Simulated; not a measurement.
# Geometry relaxation, with input and output: Cl (part 1 of 2)

Cl (4 atoms in the cell), computed with DFT, PBEsol, plane waves, PAW, no spin polarisation.

The structure derives from an entry of the Crystallography Open Database. Figures and captions count atoms from 1; the log counts them from 0 in places.

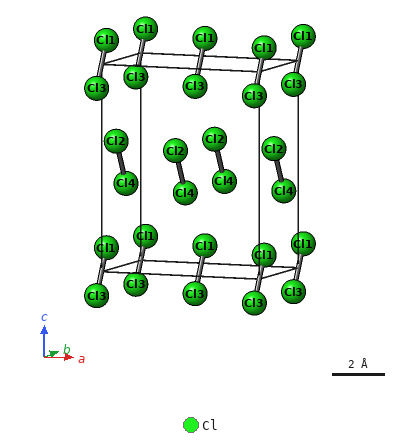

**Figure 1.** The starting structure (ball-and-stick view of the cell 2 times as large as that of the calculation, set on its symmetry axes, seen slightly off an axis; atoms are numbered from 1 in the order of the input).

**Key numbers**

| quantity | value |
| --- | --- |
| outcome | converged |
| space group (tolerance 0.01 Å) | Cmce (64) |
| electrons treated | 28 |
| free energy | −4243.2470 eV |
| Fermi energy | 2.272 eV |
| gap on the k-point mesh | 2.01 eV |
| pressure | 0.00 GPa |
| final volume | 107.19 Å³ |
| largest force (length of the vector) at the end | 0.009 eV/Å |
| final cell | a = 3.961 Å, b = 3.961 Å, c = 8.007 Å, α = 90.00°, β = 90.00°, γ = 58.56° |
| hardware | 2 threads of Intel Xeon (Sapphire Rapids), 16 GiB of memory available, shared host |
| wall time | 16 s (CPU time 31 s) |
| peak memory | 0.62 GiB |

Settings chosen away from the usual ones: basis.ecutrho_ratio set to 9.

**The input**
```yaml
crystal:
  lattice:
    - [3.2960677808, -2.0333440756, 0.0]
    - [3.2960677808, 2.0333440756, 0.0]
    - [0.0, 0.0, 8.0947128585]
  atoms:
    - { symbol: Cl, position: [0.8748594435, 0.1251405565, 0.1086883287] }
    - { symbol: Cl, position: [0.6251405565, 0.3748594435, 0.6086883287] }
    - { symbol: Cl, position: [0.1251405565, 0.8748594435, 0.8913116713] }
    - { symbol: Cl, position: [0.3748594435, 0.6251405565, 0.3913116713] }
basis:
  ecutwfc: 420
  ecutrho_ratio: 9
kpoints:
  mp_grid: { grid: [6, 6, 4] }
hamiltonian:
  xc: pbesol
scf:
  occupations: { method: gaussian, width: 0.02 }
output:
  forces: true
  eigenvalues: true
  stress: true
relax:
  adjacent_minimum: "off"
  f_tol: 0.02
  max_steps: 50
  cell: { stress_tol: 0.03 }
```

Command:
```bash
dft run input.yaml --threads 2 --pin off --max-ram 5120MiB --backend cpu --events-out ev --progress --plain --runs-dir out
```

**The program's output**
```
Engine: dft, x86_64-unknown-linux-gnu
Pseudopotentials: kind: paw
Pseudopotential: Cl, paw, valence charge 7, recommended cutoff 420 eV (normal), Cl.paw
Functional definition: PBEsol
  exchange = pbesol_x
  correlation = pbesol_c
Crystal: 4 atoms, lattice volume = 108.502 Å³
Basis set: ecut = 420 eV, 2135 PW (Γ), exchange–correlation on 80×80×180 points (8 copies of the dense FFT grid, shifted against one another)
Bands: 18, of which v1, the nominal top of the filled ones, is band 14 counted from 1 (13 counted from 0)
Symmetry: 8 space group operations
Space group: Cmce (ITA 64), of the structure as read, at distance tolerance 4.8e-5 Å
k-points: 39 of 144
Non-local potential: Cl, projectors of the file, l = 0: 2, l = 1: 2, l = 2: 2
PAW form: soft (Blöchl's): semilocal exchange-correlation on the pseudo side does not see the compensation charge
PAW frozen core: Cl, regenerated for the run's functional, and the local potential with it (the file was generated under x = pbe(κ = 0.804, μ = 0.2195149727645171), c = pbe(β = 0.06672455060314922))
PAW one-centre angular grid: Cl, 110 points (default); XC on 64 Gauss nodes
Initial density: superposition of atomic densities (neutral atoms: chi_scale 0, normalization atom), corrected by the library's trained network
Initial wavefunctions: pseudopotential atomic-orbital guess
Functional: x = pbesol(κ = 0.804, μ = 0.12345679012345678), c = pbesol(β = 0.046)
SCF iter   1: F=—  HF=-4243.230135 eV  |F-HF|=—  |Δ(HF+E_count)|=         —  Δρ=3.66e-3  dr2=1.36e-2  ethr=1.77e-3  ⟨swp⟩=6.6  Hψ=4005  notcnv=0
preconditioner: auto → Resta (q_TF=auto, 2.177 Å⁻¹)  ε∞=3.8  [insulator: Δε(μ)=2.102 eV  Ē_g=11.282 eV  σ=0.020 eV  W_gap=1.00  n_scr=22 (ndim 8)  ℏωp=18.9 eV  f_vac=0.006  D(μ)=0.00/eV (n_scr^D=0)  ε∞_Penn≈3.8]
SCF iter   2: F=—  HF=-4243.228414 eV  |F-HF|=—  |Δ(HF+E_count)|=   1.72e-3  Δρ=1.84e-3  dr2=3.39e-3  ethr=4.85e-5  ⟨swp⟩=2.4  Hψ=1565  notcnv=0
SCF iter   3: F=—  HF=-4243.228261 eV  |F-HF|=—  |Δ(HF+E_count)|=   1.53e-4  Δρ=2.85e-4  dr2=8.66e-5  ethr=1.21e-5  ⟨swp⟩=2.8  Hψ=1368  notcnv=0
SCF iter   4: F=—  HF=-4243.228317 eV  |F-HF|=—  |Δ(HF+E_count)|=   5.60e-5  Δρ=8.90e-5  dr2=8.29e-6  ethr=3.09e-7  ⟨swp⟩=2.0  Hψ=1106  notcnv=0
SCF iter   5: F=—  HF=-4243.228328 eV  |F-HF|=—  |Δ(HF+E_count)|=   1.09e-5  Δρ=1.89e-5  dr2=3.17e-7  ethr=2.96e-8  ⟨swp⟩=2.0  Hψ=1094  notcnv=0
SCF iter   6: F=-4243.228329 eV  HF=-4243.228329 eV  |F-HF|=5.73e-8  |Δ(HF+E_count)|=   1.03e-6  Δρ=4.70e-6  dr2=1.75e-8  ethr=3.57e-10  ⟨swp⟩=5.5  Hψ=3203  notcnv=0
SCF 1 converged in 6 iterations: F = -4243.228329 eV  dr2 = 1.75e-8
  greatest PAW one-centre occupation: 0.912 electrons in one spin orbital (limit 2), on the Cl atom at site 3 (counted from 0), in its partial waves of l = 0
relax step   1: F+E_penalty+E_count = -4243.22832910 eV  Δ(F+E_penalty+E_count) = +0.000e0 eV  max|allowed force component| = 9.003e-2 eV/Å  Δτ_max = 0.0000 Å  P = -0.682 GPa  Ω = 108.502 Å³  (6 SCF iters, dr2 threshold 1.00e-7 eV, accepted)
Crystal: 4 atoms, lattice volume = 105.813 Å³
Basis set: ecut = 420 eV, 2083 PW (Γ), exchange–correlation on 80×80×180 points (8 copies of the dense FFT grid, shifted against one another)
Initial density: handed on by an earlier stage of this run
Initial wavefunctions: those handed on with the density
iter 1 solved again at ethr=2.43e-5 eV; its pass at ethr=3.10e-3 eV (dr2=6.80e-3 eV) is discarded
SCF iter   1: F=—  HF=-4243.241826 eV  |F-HF|=—  |Δ(HF+E_count)|=         —  Δρ=3.63e-3  dr2=6.58e-3  ethr=2.43e-5  ⟨swp⟩=2.1  Hψ=4710  notcnv=0
preconditioner: auto → Resta (q_TF=auto, 2.186 Å⁻¹)  ε∞=3.8  [insulator: Δε(μ)=2.191 eV  Ē_g=11.384 eV  σ=0.020 eV  W_gap=1.00  n_scr=22 (ndim 8)  ℏωp=19.1 eV  f_vac=0.000  D(μ)=0.00/eV (n_scr^D=0)  ε∞_Penn≈3.8]
SCF iter   2: F=—  HF=-4243.240113 eV  |F-HF|=—  |Δ(HF+E_count)|=   1.71e-3  Δρ=1.66e-3  dr2=1.23e-3  ethr=2.35e-5  ⟨swp⟩=3.0  Hψ=1167  notcnv=0
SCF iter   3: F=—  HF=-4243.239865 eV  |F-HF|=—  |Δ(HF+E_count)|=   2.48e-4  Δρ=2.51e-4  dr2=3.70e-5  ethr=4.41e-6  ⟨swp⟩=2.1  Hψ=1209  notcnv=0
SCF iter   4: F=—  HF=-4243.239888 eV  |F-HF|=—  |Δ(HF+E_count)|=   2.28e-5  Δρ=4.04e-5  dr2=1.50e-6  ethr=1.32e-7  ⟨swp⟩=2.0  Hψ=1142  notcnv=0
iter 5 did not close the SCF: its close was put off for the readings that it lacked (scf_convergence_deferred on its scf_iter line)
SCF iter   5: F=-4243.239890 eV  HF=-4243.239890 eV  |F-HF|=1.52e-7  |Δ(HF+E_count)|=   1.99e-6  Δρ=8.27e-6  dr2=8.64e-8  ethr=5.36e-9  ⟨swp⟩=2.2  Hψ=1108  notcnv=0
SCF iter   6: F=-4243.239890 eV  HF=-4243.239890 eV  |F-HF|=6.38e-9  |Δ(HF+E_count)|=   1.71e-7  Δρ=1.63e-6  dr2=3.10e-9  ethr=3.09e-10  ⟨swp⟩=2.0  Hψ=2505  notcnv=0
SCF 2 converged in 6 iterations: F = -4243.239890 eV  dr2 = 3.10e-9
  greatest PAW one-centre occupation: 0.913 electrons in one spin orbital (limit 2), on the Cl atom at site 3 (counted from 0), in its partial waves of l = 0
relax step   2: F+E_penalty+E_count = -4243.23989027 eV  Δ(F+E_penalty+E_count) = -1.156e-2 eV  max|allowed force component| = 5.445e-2 eV/Å  Δτ_max = 0.0189 Å  P = +0.109 GPa  Ω = 105.813 Å³  energy of the carried Pulay correction = +4.175e-5 eV  (6 SCF iters, dr2 threshold 4.00e-7 eV, accepted)
Crystal: 4 atoms, lattice volume = 105.126 Å³
Basis set: ecut = 420 eV, 2087 PW (Γ), exchange–correlation on 80×80×180 points (8 copies of the dense FFT grid, shifted against one another)
iter 1 solved again at ethr=4.07e-6 eV; its pass at ethr=3.10e-3 eV (dr2=1.14e-3 eV) is discarded
SCF iter   1: F=—  HF=-4243.243432 eV  |F-HF|=—  |Δ(HF+E_count)|=         —  Δρ=1.69e-3  dr2=1.11e-3  ethr=4.07e-6  ⟨swp⟩=2.0  Hψ=4819  notcnv=0
preconditioner: auto → Resta (q_TF=auto, 2.188 Å⁻¹)  ε∞=3.8  [insulator: Δε(μ)=2.162 eV  Ē_g=11.383 eV  σ=0.020 eV  W_gap=1.00  n_scr=22 (ndim 8)  ℏωp=19.2 eV  f_vac=0.001  D(μ)=0.00/eV (n_scr^D=0)  ε∞_Penn≈3.8]
SCF iter   2: F=—  HF=-4243.243183 eV  |F-HF|=—  |Δ(HF+E_count)|=   2.49e-4  Δρ=8.27e-4  dr2=2.42e-4  ethr=3.96e-6  ⟨swp⟩=1.2  Hψ=772  notcnv=0
SCF iter   3: F=—  HF=-4243.243143 eV  |F-HF|=—  |Δ(HF+E_count)|=   4.03e-5  Δρ=8.88e-5  dr2=4.94e-6  ethr=8.64e-7  ⟨swp⟩=2.1  Hψ=1174  notcnv=0
SCF iter   4: F=—  HF=-4243.243147 eV  |F-HF|=—  |Δ(HF+E_count)|=   3.78e-6  Δρ=1.45e-5  dr2=1.71e-7  ethr=1.76e-8  ⟨swp⟩=2.1  Hψ=1065  notcnv=0
iter 5 did not close the SCF: its close was put off for the readings that it lacked (scf_convergence_deferred on its scf_iter line)
SCF iter   5: F=-4243.243147 eV  HF=-4243.243147 eV  |F-HF|=1.65e-9  |Δ(HF+E_count)|=   9.54e-8  Δρ=3.64e-6  dr2=1.77e-8  ethr=6.10e-10  ⟨swp⟩=2.0  Hψ=1170  notcnv=0
SCF iter   6: F=-4243.243147 eV  HF=-4243.243147 eV  |F-HF|=5.75e-10  |Δ(HF+E_count)|=   4.11e-9  Δρ=5.49e-7  dr2=5.16e-10  ethr=6.34e-11  ⟨swp⟩=2.0  Hψ=2103  notcnv=0
SCF 3 converged in 6 iterations: F = -4243.243147 eV  dr2 = 5.16e-10
relax step   3: F+E_penalty+E_count = -4243.24314662 eV  Δ(F+E_penalty+E_count) = -3.256e-3 eV  max|allowed force component| = 4.597e-2 eV/Å  Δτ_max = 0.0115 Å  P = +0.162 GPa  Ω = 105.126 Å³  energy of the carried Pulay correction = +5.258e-5 eV  (6 SCF iters, dr2 threshold 2.22e-7 eV, accepted)
Crystal: 4 atoms, lattice volume = 104.958 Å³
iter 1 solved again at ethr=3.03e-6 eV; its pass at ethr=3.10e-3 eV (dr2=8.50e-4 eV) is discarded
SCF iter   1: F=—  HF=-4243.245235 eV  |F-HF|=—  |Δ(HF+E_count)|=         —  Δρ=1.48e-3  dr2=8.23e-4  ethr=3.03e-6  ⟨swp⟩=2.0  Hψ=4858  notcnv=0
preconditioner: auto → Resta (q_TF=auto, 2.189 Å⁻¹)  ε∞=3.8  [insulator: Δε(μ)=2.101 eV  Ē_g=11.362 eV  σ=0.020 eV  W_gap=1.00  n_scr=22 (ndim 8)  ℏωp=19.2 eV  f_vac=0.001  D(μ)=0.00/eV (n_scr^D=0)  ε∞_Penn≈3.8]
SCF iter   2: F=—  HF=-4243.245068 eV  |F-HF|=—  |Δ(HF+E_count)|=   1.66e-4  Δρ=7.23e-4  dr2=1.74e-4  ethr=2.94e-6  ⟨swp⟩=1.9  Hψ=1052  notcnv=0
SCF iter   3: F=—  HF=-4243.245050 eV  |F-HF|=—  |Δ(HF+E_count)|=   1.83e-5  Δρ=9.26e-5  dr2=4.32e-6  ethr=6.22e-7  ⟨swp⟩=2.0  Hψ=1176  notcnv=0
iter 4 did not close the SCF: its close was put off for the readings that it lacked (scf_convergence_deferred on its scf_iter line)
SCF iter   4: F=-4243.245052 eV  HF=-4243.245051 eV  |F-HF|=1.45e-7  |Δ(HF+E_count)|=   1.56e-6  Δρ=1.34e-5  dr2=1.38e-7  ethr=1.54e-8  ⟨swp⟩=2.0  Hψ=1219  notcnv=0
iter 5 did not close the SCF: its close was put off for the readings that it lacked (scf_convergence_deferred on its scf_iter line)
SCF iter   5: F=-4243.245052 eV  HF=-4243.245052 eV  |F-HF|=8.61e-9  |Δ(HF+E_count)|=   1.52e-7  Δρ=2.26e-6  dr2=8.48e-9  ethr=4.92e-10  ⟨swp⟩=2.2  Hψ=1096  notcnv=0
SCF iter   6: F=-4243.245052 eV  HF=-4243.245052 eV  |F-HF|=7.21e-10  |Δ(HF+E_count)|=   9.70e-9  Δρ=6.26e-7  dr2=5.47e-10  ethr=3.03e-11  ⟨swp⟩=1.9  Hψ=2093  notcnv=0
SCF 4 converged in 6 iterations: F = -4243.245052 eV  dr2 = 5.47e-10
relax step   4: F+E_penalty+E_count = -4243.24505162 eV  Δ(F+E_penalty+E_count) = -1.905e-3 eV  max|allowed force component| = 1.429e-2 eV/Å  Δτ_max = 0.0104 Å  P = +0.031 GPa  Ω = 104.958 Å³  energy of the carried Pulay correction = +5.524e-5 eV  (6 SCF iters, dr2 threshold 3.11e-7 eV, accepted)
Crystal: 4 atoms, lattice volume = 105.290 Å³
Basis set: ecut = 420 eV, 2091 PW (Γ), exchange–correlation on 80×80×180 points (8 copies of the dense FFT grid, shifted against one another)
iter 1 solved again at ethr=5.86e-7 eV; its pass at ethr=3.10e-3 eV (dr2=1.64e-4 eV) is discarded
SCF iter   1: F=—  HF=-4243.245782 eV  |F-HF|=—  |Δ(HF+E_count)|=         —  Δρ=5.78e-4  dr2=1.64e-4  ethr=5.86e-7  ⟨swp⟩=2.0  Hψ=4809  notcnv=0
preconditioner: auto → Resta (q_TF=auto, 2.188 Å⁻¹)  ε∞=3.8  [insulator: Δε(μ)=2.075 eV  Ē_g=11.358 eV  σ=0.020 eV  W_gap=1.00  n_scr=22 (ndim 8)  ℏωp=19.1 eV  f_vac=0.001  D(μ)=0.00/eV (n_scr^D=0)  ε∞_Penn≈3.8]
SCF iter   2: F=—  HF=-4243.245754 eV  |F-HF|=—  |Δ(HF+E_count)|=   2.79e-5  Δρ=2.90e-4  dr2=4.18e-5  ethr=5.85e-7  ⟨swp⟩=1.0  Hψ=702  notcnv=0
SCF iter   3: F=—  HF=-4243.245752 eV  |F-HF|=—  |Δ(HF+E_count)|=   1.80e-6  Δρ=2.99e-5  dr2=8.10e-7  ethr=1.49e-7  ⟨swp⟩=2.4  Hψ=1268  notcnv=0
SCF iter   4: F=—  HF=-4243.245752 eV  |F-HF|=—  |Δ(HF+E_count)|=   4.45e-7  Δρ=6.35e-6  dr2=7.09e-8  ethr=2.89e-9  ⟨swp⟩=2.2  Hψ=1187  notcnv=0
iter 5 did not close the SCF: its close was put off for the readings that it lacked (scf_convergence_deferred on its scf_iter line)
SCF iter   5: F=-4243.245752 eV  HF=-4243.245752 eV  |F-HF|=5.10e-9  |Δ(HF+E_count)|=   5.38e-8  Δρ=1.85e-6  dr2=4.33e-9  ethr=2.53e-10  ⟨swp⟩=2.3  Hψ=1144  notcnv=0
SCF iter   6: F=-4243.245752 eV  HF=-4243.245752 eV  |F-HF|=2.53e-10  |Δ(HF+E_count)|=   5.81e-9  Δρ=4.24e-7  dr2=1.81e-10  ethr=1.55e-11  ⟨swp⟩=2.0  Hψ=2142  notcnv=0
SCF 5 converged in 6 iterations: F = -4243.245752 eV  dr2 = 1.81e-10
  greatest PAW one-centre occupation: 0.913 electrons in one spin orbital (limit 2), on the Cl atom at site 2 (counted from 0), in its partial waves of l = 0
relax step   5: F+E_penalty+E_count = -4243.24575248 eV  Δ(F+E_penalty+E_count) = -7.009e-4 eV  max|allowed force component| = 1.593e-2 eV/Å  Δτ_max = 0.0014 Å  P = +0.050 GPa  Ω = 105.290 Å³  energy of the carried Pulay correction = +4.999e-5 eV  (6 SCF iters, dr2 threshold 5.09e-8 eV, accepted)
Crystal: 4 atoms, lattice volume = 105.450 Å³
iter 1 solved again at ethr=5.95e-5 eV; its pass at ethr=3.10e-3 eV (dr2=1.66e-2 eV) is discarded
SCF iter   1: F=—  HF=-4243.244367 eV  |F-HF|=—  |Δ(HF+E_count)|=         —  Δρ=6.47e-3  dr2=1.68e-2  ethr=5.95e-5  ⟨swp⟩=1.5  Hψ=4501  notcnv=0
preconditioner: auto → Resta (q_TF=auto, 2.187 Å⁻¹)  ε∞=3.8  [insulator: Δε(μ)=1.994 eV  Ē_g=11.380 eV  σ=0.020 eV  W_gap=1.00  n_scr=22 (ndim 8)  ℏωp=19.1 eV  f_vac=0.003  D(μ)=0.00/eV (n_scr^D=0)  ε∞_Penn≈3.8]
SCF iter   2: F=—  HF=-4243.240309 eV  |F-HF|=—  |Δ(HF+E_count)|=   4.06e-3  Δρ=3.23e-3  dr2=4.31e-3  ethr=5.95e-5  ⟨swp⟩=1.9  Hψ=763  notcnv=0
SCF iter   3: F=—  HF=-4243.239070 eV  |F-HF|=—  |Δ(HF+E_count)|=   1.24e-3  Δρ=2.04e-4  dr2=2.69e-5  ethr=1.54e-5  ⟨swp⟩=3.0  Hψ=1203  notcnv=0
SCF iter   4: F=—  HF=-4243.239083 eV  |F-HF|=—  |Δ(HF+E_count)|=   1.25e-5  Δρ=4.80e-5  dr2=2.55e-6  ethr=9.62e-8  ⟨swp⟩=2.3  Hψ=1243  notcnv=0
SCF iter   5: F=—  HF=-4243.239081 eV  |F-HF|=—  |Δ(HF+E_count)|=   2.12e-6  Δρ=1.13e-5  dr2=1.64e-7  ethr=9.11e-9  ⟨swp⟩=2.7  Hψ=1185  notcnv=0
SCF iter   6: F=-4243.239081 eV  HF=-4243.239081 eV  |F-HF|=6.72e-9  |Δ(HF+E_count)|=   1.99e-7  Δρ=3.10e-6  dr2=1.09e-8  ethr=9.17e-11  ⟨swp⟩=5.7  Hψ=3105  notcnv=0
SCF 6 converged in 6 iterations: F = -4243.239081 eV  dr2 = 1.09e-8
  greatest PAW one-centre occupation: 0.914 electrons in one spin orbital (limit 2), on the Cl atom at site 2 (counted from 0), in its partial waves of l = 0
relax step   6: F+E_penalty+E_count = -4243.23908104 eV  Δ(F+E_penalty+E_count) = +6.671e-3 eV  max|allowed force component| = 9.602e-2 eV/Å  Δτ_max = 0.0424 Å  P = +0.435 GPa  Ω = 105.450 Å³  energy of the carried Pulay correction = +4.746e-5 eV  (6 SCF iters, dr2 threshold 2.57e-8 eV, rejected (line search))
Crystal: 4 atoms, lattice volume = 105.960 Å³
iter 1 solved again at ethr=3.87e-5 eV; its pass at ethr=3.10e-3 eV (dr2=1.08e-2 eV) is discarded
SCF iter   1: F=—  HF=-4243.249913 eV  |F-HF|=—  |Δ(HF+E_count)|=         —  Δρ=5.28e-3  dr2=1.13e-2  ethr=3.87e-5  ⟨swp⟩=2.3  Hψ=4265  notcnv=0
preconditioner: auto → Resta (q_TF=auto, 2.186 Å⁻¹)  ε∞=3.8  [insulator: Δε(μ)=2.062 eV  Ē_g=11.353 eV  σ=0.020 eV  W_gap=1.00  n_scr=22 (ndim 8)  ℏωp=19.1 eV  f_vac=0.003  D(μ)=0.00/eV (n_scr^D=0)  ε∞_Penn≈3.8]
SCF iter   2: F=—  HF=-4243.247224 eV  |F-HF|=—  |Δ(HF+E_count)|=   2.69e-3  Δρ=2.60e-3  dr2=2.80e-3  ethr=3.87e-5  ⟨swp⟩=1.9  Hψ=762  notcnv=0
SCF iter   3: F=—  HF=-4243.246406 eV  |F-HF|=—  |Δ(HF+E_count)|=   8.18e-4  Δρ=2.02e-4  dr2=3.08e-5  ethr=9.99e-6  ⟨swp⟩=1.1  Hψ=741  notcnv=0
SCF iter   4: F=—  HF=-4243.246400 eV  |F-HF|=—  |Δ(HF+E_count)|=   6.05e-6  Δρ=5.50e-5  dr2=2.92e-6  ethr=1.10e-7  ⟨swp⟩=2.0  Hψ=1231  notcnv=0
SCF iter   5: F=—  HF=-4243.246405 eV  |F-HF|=—  |Δ(HF+E_count)|=   4.41e-6  Δρ=1.82e-5  dr2=2.45e-7  ethr=1.04e-8  ⟨swp⟩=2.2  Hψ=1141  notcnv=0
SCF iter   6: F=—  HF=-4243.246405 eV  |F-HF|=—  |Δ(HF+E_count)|=   1.26e-7  Δρ=4.23e-6  dr2=1.96e-8  ethr=8.76e-10  ⟨swp⟩=2.1  Hψ=1084  notcnv=0
SCF iter   7: F=—  HF=-4243.246405 eV  |F-HF|=—  |Δ(HF+E_count)|=   1.92e-8  Δρ=1.16e-6  dr2=1.28e-9  ethr=6.99e-11  ⟨swp⟩=2.0  Hψ=1092  notcnv=0
SCF iter   8: F=—  HF=-4243.246405 eV  |F-HF|=—  |Δ(HF+E_count)|=   1.11e-9  Δρ=4.37e-7  dr2=1.21e-10  ethr=4.58e-12  ⟨swp⟩=2.1  Hψ=1119  notcnv=0
SCF iter   9: F=-4243.246405 eV  HF=-4243.246405 eV  |F-HF|=9.09e-13  |Δ(HF+E_count)|=  5.64e-11  Δρ=6.48e-8  dr2=4.53e-12  ethr=1.00e-12  ⟨swp⟩=6.0  Hψ=3372  notcnv=0
SCF 7 converged in 9 iterations: F = -4243.246405 eV  dr2 = 4.53e-12
relax step   7: F+E_penalty+E_count = -4243.24640482 eV  Δ(F+E_penalty+E_count) = -6.523e-4 eV  max|allowed force component| = 2.219e-3 eV/Å  Δτ_max = 0.0076 Å  P = +0.046 GPa  Ω = 105.960 Å³  energy of the carried Pulay correction = +3.943e-5 eV  (9 SCF iters, accepted)
Crystal: 4 atoms, lattice volume = 107.189 Å³
Basis set: ecut = 420 eV, 2107 PW (Γ), exchange–correlation on 80×80×180 points (8 copies of the dense FFT grid, shifted against one another)
iter 1 solved again at ethr=3.27e-6 eV; its pass at ethr=3.10e-3 eV (dr2=9.15e-4 eV) is discarded
```
